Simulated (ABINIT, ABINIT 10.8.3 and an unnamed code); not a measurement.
# CaC2 (C2/c): one GW calculation in two programs

Wanted: a cross-check of GW on CaC2 (C2/c) between programs and kinds of potentials.

Method: PBEsol and many-body steps on it, plane waves, in ABINIT 10.8.3 and the unnamed code.

## (1) Starting point

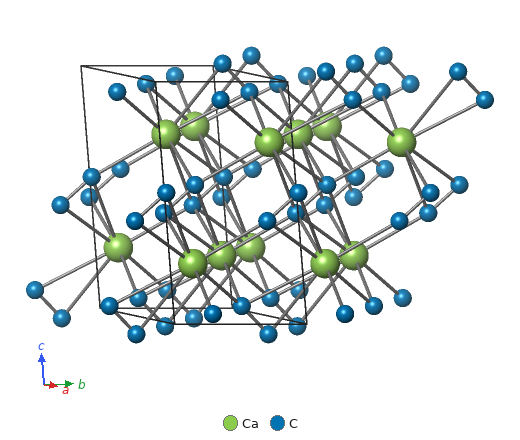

The starting structure, seen slightly off an axis (calcium green, carbon blue). 1×2×1 cells are drawn. This picture shows the conventional cell, with its axes. Some periodic images of atoms are drawn too.

Coordinates:

```cif
data_structure
_symmetry_space_group_name_H-M 'P 1'
_symmetry_Int_Tables_number 1
_cell_length_a 3.8997
_cell_length_b 3.8997
_cell_length_c 7.3841
_cell_angle_alpha 104.580
_cell_angle_beta 104.580
_cell_angle_gamma 64.513
_cell_volume 96.77
loop_
_atom_site_label
_atom_site_type_symbol
_atom_site_fract_x
_atom_site_fract_y
_atom_site_fract_z
_atom_site_occupancy
Ca1 Ca 0.17452 0.82548 0.75000 1
Ca2 Ca 0.82548 0.17452 0.25000 1
C3 C 0.42071 0.13967 0.56012 1
C4 C 0.86033 0.57929 0.93988 1
C5 C 0.13967 0.42071 0.06012 1
C6 C 0.57929 0.86033 0.43988 1
```

The cell and positions are those that the Materials Project relaxed with its own functionals (PBE, PBE+U or r2SCAN), kept fixed.

## (2) Empty states on the mesh, 4×4×2 mesh, 336 bands

This step: ABINIT 10.8.3; DFT, PBEsol, plane waves, norm-conserving pseudopotentials.

The sums over transitions need many empty states on a uniform mesh; this step solves for them.

Contents of run.abi:

```
acell 3*1.0 Angstrom
rprim 
  3.297827767800 -2.081286146600 0.000000000000
  3.297827767800 2.081286146600 0.000000000000
  -2.197991370000 0.000000000000 7.049379776000
ntypat 2
znucl 20 6
natom 6
typat 1 1 2 2 2 2
xred 
  0.174515950000 0.825484050000 0.750000000000
  0.825484050000 0.174515950000 0.250000000000
  0.420705100000 0.139672800000 0.560116910000
  0.860327200000 0.579294900000 0.939883090000
  0.139672800000 0.420705100000 0.060116910000
  0.579294900000 0.860327200000 0.439883090000
pp_dirpath "pseudos"
pseudos "Ca.upf, C.upf"
ecut 37
ngkpt 4 4 2
nshiftk 1
shiftk 0 0 0
kptopt 1
chksymbreak 0
iscf -2
irdden 1
istwfk *1
nband 336
nbdbuf 30
tolwfr 1e-09
nstep 60
prtvol 0
indata_prefix "in"
outdata_prefix "out"
tmpdata_prefix "tmp"
```

On the command line:

```
> OMP_NUM_THREADS=1 mpirun -n 8 abinit run.abi > log
```

Numbers of over 12 decimals in the logs are rounded to 6 here.

The log of the run:

```text
.Version 10.8.3 of ABINIT. v10.8.2 released Aug 2026.

 Symmetries : space group C2/c (# 15); Bravais mC (1-face-center monocl.)
[... echo of the input left out ...]
== DATASET  1 ==================================================================
-   mpi_nproc: 8, omp_nthreads: 1 (-1 if OMP is not activated)

--- !DatasetInfo
iteration_state: {dtset: 1, }
dimensions: {natom: 6, nkpt: 14, mband: 336, nsppol: 1, nspinor: 1, nspden: 1, mpw: 7050, }
cutoff_energies: {ecut:  37.0, pawecutdg:  -1.0, }
[...]
4.28083    4.28469    4.29369    4.29965    4.33664    4.33834    4.35297    4.35911
   4.37477    4.39440    4.39649    4.40541    4.42869    4.44793    4.46456    4.47558
 prteigrs : prtvol=0 or 1, do not print more k-points.

== END DATASET(S) ==============================================================
================================================================================

 -outvars: echo values of variables after computation  --------
            nband         336
             nkpt          14
          spgroup          15
 [... the other variables as echoed above ...]

 Calculation completed.
```

The job ended after 3.6 min (8 MPI ranks of Intel Xeon 6975P-C (Granite Rapids), shared host; peak memory 1.2 GiB).

Numbers from this step:

```yaml
gap: 1.892 eV
k_of_the_valence_top: -0.25, 0.25, 0
k_of_the_conduction_bottom: 0.5, 0.5, 0
least_direct_gap: 2.592 eV
k_points_computed: 14
lowest_point_of_the_top_converged_band_above_the_valence_top: 108.7008 eV
```

On this mesh the gap is 1.892 eV.

The density comes from a self-consistent run that is not shown.

## (3) Screening, 4×4×2 mesh, 135 bands, screening to 141.5 eV

The RPA dielectric matrix is built and inverted for each q.

This step: RPA screening on PBEsol, plane waves, norm-conserving pseudopotentials.

Edit run.abi of step 2 so:

```diff
@@ -24,10 +24,11 @@
 chksymbreak 0
-iscf -2
-irdden 1
 istwfk *1
-nband 336
-nbdbuf 30
-tolwfr 1e-09
-nstep 60
-prtvol 0
+occopt 1
+irdwfk 1
+optdriver 3
+nband 135
+ecuteps 5.2
+inclvkb 2
+awtr 1
+symchi 1
 indata_prefix "in"
```

The log of the run:

```text
.Version 10.8.3 of ABINIT. v10.8.2 released Aug 2026.

 Symmetries : space group C2/c (# 15); Bravais mC (1-face-center monocl.)
[... echo of the input left out ...]
== DATASET  1 ==================================================================
-   mpi_nproc: 8, omp_nthreads: 1 (-1 if OMP is not activated)

--- !DatasetInfo
iteration_state: {dtset: 1, }
dimensions: {natom: 6, nkpt: 14, mband: 135, nsppol: 1, nspinor: 1, nspden: 1, mpw: 7050, }
cutoff_energies: {ecut:  37.0, pawecutdg:  -1.0, }
electrons: {nelect:   3.60000000E+01, charge:   0.00000000E+00, occopt:   1.00000000E+00, tsmear:   1.00000000E-02, }

 SCREENING: Calculation of the susceptibility and dielectric matrices

 Based on a program developped by R.W. Godby, V. Olevano, G. Onida, and L. Reining.
 Incorporated in ABINIT by V. Olevano, G.-M. Rignanese, and M. Torrent.
.Using double precision arithmetic ; gwpc =  8

[... cell and pseudopotentials left out ...]
--------------------------------------------------------------------------------

 ==== K-mesh for the wavefunctions ====
 Number of points in the irreducible wedge :    14
[... list of points left out ...]
 Together with  4 symmetry operations and time-reversal symmetry
 yields    32 points in the full Brillouin Zone.

 ==== Q-mesh for the screening function ====
 Number of points in the irreducible wedge :    14
[... list of points left out ...]
 Together with  4 symmetry operations and time-reversal symmetry
 yields    32 points in the full Brillouin Zone.

 setmesh: FFT mesh size selected  =    27x   27x   54
          total number of points  =        39366

 vcoul_init : cutoff-mode = AUXILIARY_FUNCTION
 q-points for optical limit:   1
     1)      0.000010    0.000020    0.000030

- screening: taking advantage of time-reversal symmetry
- Maximum band index for partially occupied states nbvw = 18
- Remaining bands to be divided among processors   nbcw = 117
- Number of bands treated by each node ~14

 Number of electrons calculated from density =   36.0000; Expected =   36.0000
 average of density, n =  0.055127
 r_s =    1.6300
 omega_plasma =   22.6484 [eV]

 calculating chi0 at frequencies [eV] :
  1    0.000000E+00    0.000000E+00
  2    0.000000E+00    2.264844E+01

--------------------------------------------------------------------------------
  q-point number  1        q = ( 0.000000, 0.000000, 0.000000) [r.l.u.]
--------------------------------------------------------------------------------
[... chi0 elements left out ...]
 For q-point:  0.000010 0.000020 0.000030
  dielectric constant =   3.8358
  dielectric constant without local fields =   4.6478

  Average fulfillment of the sum rule on Im[epsilon] for q-point    1 :     68.03  [%]
[... wings left out ...]
  q-point number  2        q = ( 0.250000, 0.000000, 0.000000) [r.l.u.]
--------------------------------------------------------------------------------
[... chi0 elements left out ...]
  Average fulfillment of the sum rule on Im[epsilon] for q-point    2 :     73.53  [%]

 [... 12 further q-points ...]
```

Wall time 73 s (8 MPI ranks); peak memory 3.4 GiB; 9.7 min of CPU time.

Numbers from this step:

```
ε∞ with local fields, on this mesh, along the program's q direction : 3.836
the same without local fields                                       : 4.648
plasma frequency                                                    : 22.65 eV
plane waves in the screening matrix                                 : 363
```

Local fields lower ε∞ by 17 %. On a Γ-centred mesh this coarse the value itself is usually too large, while a short band sum pulls it down.

## (4) ABINIT, norm-conserving, Godby-Needs plasmon pole

The self-energy is evaluated for the states that the input lists, and the levels follow from it, in one-shot runs by the linearised quasiparticle equation.

This step: G0W0 on PBEsol, plane waves, norm-conserving pseudopotentials.

Edit run.abi of step 3 so:

```diff
@@ -27,8 +27,19 @@
 irdwfk 1
-optdriver 3
+optdriver 4
 nband 135
+gwcalctyp 0
+ecutsigx 37
+symsigma 1
+nkptgw 3
+kptgw 
+  -0.2500000000 0.2500000000 0.0000000000
+  0.5000000000 0.5000000000 0.0000000000
+  0.0000000000 0.0000000000 0.0000000000
+bdgw 
+  17 20
+  17 20
+  17 20
 ecuteps 5.2
-inclvkb 2
-awtr 1
-symchi 1
+irdscr 1
+ppmodel 1
 indata_prefix "in"
```

The log of the run:

```text
.Version 10.8.3 of ABINIT. v10.8.2 released Aug 2026.

 Symmetries : space group C2/c (# 15); Bravais mC (1-face-center monocl.)
[... echo of the input left out ...]
== DATASET  1 ==================================================================
-   mpi_nproc: 8, omp_nthreads: 1 (-1 if OMP is not activated)

--- !DatasetInfo
iteration_state: {dtset: 1, }
dimensions: {natom: 6, nkpt: 14, mband: 135, nsppol: 1, nspinor: 1, nspden: 1, mpw: 7050, }
cutoff_energies: {ecut:  37.0, pawecutdg:  -1.0, }
electrons: {nelect:   3.60000000E+01, charge:   0.00000000E+00, occopt:   1.00000000E+00, tsmear:   1.00000000E-02, }

 SIGMA: Calculation of the GW corrections

 Based on a program developped by R.W. Godby, V. Olevano, G. Onida, and L. Reining.
 Incorporated in ABINIT by V. Olevano, G.-M. Rignanese, and M. Torrent.
.Using double precision arithmetic ; gwpc =  8

[... cell and pseudopotentials left out ...]
--------------------------------------------------------------------------------

 ==== K-mesh for the wavefunctions ====
 Number of points in the irreducible wedge :    14
[... list of points left out ...]
 Together with  4 symmetry operations and time-reversal symmetry
 yields    32 points in the full Brillouin Zone.

 ==== Q-mesh for screening function ====
 Number of points in the irreducible wedge :    14
[... list of points left out ...]
 Together with  4 symmetry operations and time-reversal symmetry
 yields    32 points in the full Brillouin Zone.

 vcoul_init : cutoff-mode = AUXILIARY_FUNCTION
 q-points for optical limit:   1
     1)      0.000010    0.000020    0.000030
 setmesh: FFT mesh size selected  =    45x   45x   80
          total number of points  =       162000

 Number of electrons calculated from density =   36.0000; Expected =   36.0000
 average of density, n =  0.055127
 r_s =    1.6300
 omega_plasma =   22.6484 [eV]

 === KS Band Gaps ===
  >>>> For spin  1
   Minimum direct gap =   2.5918 [eV], located at k-point      :   0.5000  0.5000  0.0000
   Fundamental gap    =   1.8920 [eV], Top of valence bands at :  -0.2500  0.2500  0.0000
                                       Bottom of conduction at :   0.5000  0.5000  0.0000
 SIGMA fundamental parameters:
 PLASMON POLE MODEL  1
 number of plane-waves for SigmaX                 7007
 number of plane-waves for SigmaC and W            363
 number of plane-waves for wavefunctions          7007
 number of bands                                   135
 number of independent spin polarizations            1
 number of spinorial components                      1
 number of k-points in IBZ                          14
 number of q-points in IBZ                          14
 number of symmetry operations                       4
 number of k-points in BZ                           32
 number of q-points in BZ                           32
 number of frequencies for dSigma/dE                 9
 frequency step for dSigma/dE [eV]                0.25
 number of omega for Sigma on real axis              0
 max omega for Sigma on real axis  [eV]           0.00
 zcut for avoiding poles [eV]                     0.10

 EPSILON^-1 parameters (SCR file):
 dimension of the eps^-1 matrix on file            363
 dimension of the eps^-1 matrix used               363
 number of plane-waves for wavefunctions          7007
 number of bands                                   135
 number of q-points in IBZ                          14
 number of frequencies                               2
 number of real frequencies                          1
 number of imag frequencies                          1

 matrix elements of self-energy operator (all in [eV])

 Perturbative Calculation

--- !SelfEnergy_ee
iteration_state: {dtset: 1, }
kpoint     : [  -0.250,    0.250,    0.000, ]
spin       : 1
KS_gap     :    4.182
QP_gap     :    6.362
Delta_QP_KS:    2.180
data: !SigmaeeData |
     Band     E0 <VxcDFT>   SigX SigC(E0)      Z dSigC/dE  Sig(E)    E-E0       E
       17   2.215 -14.219 -18.194   3.028   0.777  -0.287 -14.956  -0.737   1.478
       18   2.598 -14.613 -18.591   3.111   0.777  -0.287 -15.287  -0.674   1.924
       19   6.780 -12.227  -6.836  -3.527   0.808  -0.238 -10.721   1.506   8.285
       20   7.168 -12.344  -6.782  -3.682   0.807  -0.240 -10.827   1.517   8.685

--- !SelfEnergy_ee
iteration_state: {dtset: 1, }
kpoint     : [   0.500,    0.500,    0.000, ]
spin       : 1
KS_gap     :    2.592
QP_gap     :    4.640
Delta_QP_KS:    2.048
data: !SigmaeeData |
     Band     E0 <VxcDFT>   SigX SigC(E0)      Z dSigC/dE  Sig(E)    E-E0       E
       17   1.801 -14.042 -18.383   3.325   0.774  -0.292 -14.828  -0.787   1.014
       18   1.898 -13.829 -18.124   3.230   0.776  -0.288 -14.656  -0.827   1.071
[...]
--- !SelfEnergy_ee
iteration_state: {dtset: 1, }
kpoint     : [   0.000,    0.000,    0.000, ]
spin       : 1
KS_gap     :    3.505
QP_gap     :    5.729
Delta_QP_KS:    2.224
data: !SigmaeeData |
     Band     E0 <VxcDFT>   SigX SigC(E0)      Z dSigC/dE  Sig(E)    E-E0       E
[...]
18   2.194 -13.944 -16.710   1.842   0.783  -0.277 -14.667  -0.723   1.471
       19   5.699 -11.718  -6.543  -3.336   0.816  -0.226 -10.218   1.500   7.199
       20   6.553 -12.815  -7.266  -3.446   0.810  -0.235 -11.111   1.704   8.256

== END DATASET(S) ==============================================================
================================================================================

 -outvars: echo values of variables after computation  --------
           etotal      0.0000000000E+00
            nband         135
             nkpt          14
          spgroup          15
 [... the other variables as echoed above ...]

 Calculation completed.
```

The job ended after 18 s (8 MPI ranks; peak memory 3 GiB; 2.3 min of CPU time).

Numbers from this step:

- G0W0 gap on the points computed: 3.787 eV
- starting gap on the mesh: 1.892 eV
- k of the valence top: -0.25, 0.25, 0
- k of the conduction bottom: 0.5, 0.5, 0
- Z at the valence top: 0.777
- Z at the conduction bottom: 0.822
- least direct G0W0 gap on the computed points: 4.640 eV

The gap on the mesh goes from 1.89 eV to 3.79 eV, a correction of +1.89 eV.

## (5) Screening, 4×4×2 mesh, 135 bands, screening to 141.5 eV

This step: RPA screening on PBEsol, plane waves, norm-conserving pseudopotentials.

Edit run.abi of step 4 so:

```diff
@@ -27,19 +27,14 @@
 irdwfk 1
-optdriver 4
+optdriver 3
 nband 135
-gwcalctyp 0
-ecutsigx 37
-symsigma 1
-nkptgw 3
-kptgw 
-  -0.2500000000 0.2500000000 0.0000000000
-  0.5000000000 0.5000000000 0.0000000000
-  0.0000000000 0.0000000000 0.0000000000
-bdgw 
-  17 20
-  17 20
-  17 20
 ecuteps 5.2
-irdscr 1
-ppmodel 1
+inclvkb 2
+awtr 1
+symchi 1
+gwcalctyp 2
+nfreqre 16
+freqremax 40 eV
+nfreqim 8
+spmeth 1
+nomegasf 120
 indata_prefix "in"
```

The log of the run:

```text
.Version 10.8.3 of ABINIT. v10.8.2 released Aug 2026.

 Symmetries : space group C2/c (# 15); Bravais mC (1-face-center monocl.)
[... echo of the input left out ...]
== DATASET  1 ==================================================================
-   mpi_nproc: 8, omp_nthreads: 1 (-1 if OMP is not activated)

--- !DatasetInfo
iteration_state: {dtset: 1, }
dimensions: {natom: 6, nkpt: 14, mband: 135, nsppol: 1, nspinor: 1, nspden: 1, mpw: 7050, }
cutoff_energies: {ecut:  37.0, pawecutdg:  -1.0, }
electrons: {nelect:   3.60000000E+01, charge:   0.00000000E+00, occopt:   1.00000000E+00, tsmear:   1.00000000E-02, }

 SCREENING: Calculation of the susceptibility and dielectric matrices

 Based on a program developped by R.W. Godby, V. Olevano, G. Onida, and L. Reining.
 Incorporated in ABINIT by V. Olevano, G.-M. Rignanese, and M. Torrent.
.Using double precision arithmetic ; gwpc =  8

[... cell and pseudopotentials left out ...]
--------------------------------------------------------------------------------

 ==== K-mesh for the wavefunctions ====
 Number of points in the irreducible wedge :    14
[... list of points left out ...]
 Together with  4 symmetry operations and time-reversal symmetry
 yields    32 points in the full Brillouin Zone.

 ==== Q-mesh for the screening function ====
 Number of points in the irreducible wedge :    14
[... list of points left out ...]
 Together with  4 symmetry operations and time-reversal symmetry
 yields    32 points in the full Brillouin Zone.

 setmesh: FFT mesh size selected  =    27x   27x   54
          total number of points  =        39366

 vcoul_init : cutoff-mode = AUXILIARY_FUNCTION
 q-points for optical limit:   1
     1)      0.000010    0.000020    0.000030

- screening: taking advantage of time-reversal symmetry
- Maximum band index for partially occupied states nbvw = 18
- Remaining bands to be divided among processors   nbcw = 117
- Number of bands treated by each node ~14

 Number of electrons calculated from density =   36.0000; Expected =   36.0000
 average of density, n =  0.055127
 r_s =    1.6300
 omega_plasma =   22.6484 [eV]

 calculating chi0 at frequencies [eV] :
  1    0.000000E+00    0.000000E+00
  2    2.666667E+00    0.000000E+00
  3    5.333333E+00    0.000000E+00
[...]
23    0.000000E+00    5.768162E+01
 24    0.000000E+00    8.121635E+01

--------------------------------------------------------------------------------
  q-point number  1        q = ( 0.000000, 0.000000, 0.000000) [r.l.u.]
--------------------------------------------------------------------------------
[... chi0 elements left out ...]
  [... further frequencies ...]

 No. of calculated frequencies >  15, stop printing
 For q-point:  0.000010 0.000020 0.000030
  dielectric constant =   3.8537
  dielectric constant without local fields =   4.6738

  Average fulfillment of the sum rule on Im[epsilon] for q-point    1 :     68.04  [%]
[... wings left out ...]
  q-point number  2        q = ( 0.250000, 0.000000, 0.000000) [r.l.u.]
--------------------------------------------------------------------------------
[... chi0 elements left out ...]
  [... further frequencies ...]

 No. of calculated frequencies >  15, stop printing
  Average fulfillment of the sum rule on Im[epsilon] for q-point    2 :     73.53  [%]

 [... 12 further q-points ...]
```

Wall time 2.1 min (8 MPI ranks); peak memory 4.6 GiB.

This step gave:

```
ε∞ with local fields, on this mesh, along the program's q direction : 3.854
the same without local fields                                       : 4.674
plasma frequency                                                    : 22.65 eV
plane waves in the screening matrix                                 : 363
```

(Part 1 of 3 ends here.)

[Paths, hosts, dates, memory and timing lines, banners, echoed tables and standing remarks are left out of the program output.]

[Logs are printed without paths, hosts, clocks, repeated set-up lines and the standing remarks that a program may print on its own settings, such as how far it seeks lower states.]

[Runs of the session that timed out or met a known fault of the program may be left out.]

[Hosts, paths, dates, database ids (printed as entryN), source tags and the programs' standing remarks are cut or masked in the printed files.]

[G0W0 gaps are taken among the corrected bands and points alone; a level outside them can change the order at an edge.]

[Where the unnamed code stands beside ABINIT at settings called matched, ABINIT's density can come from a denser mesh and the files from another edition; pairs whose starting gaps differed by over 0.03 eV were left out, so agreement reads better than it is.]
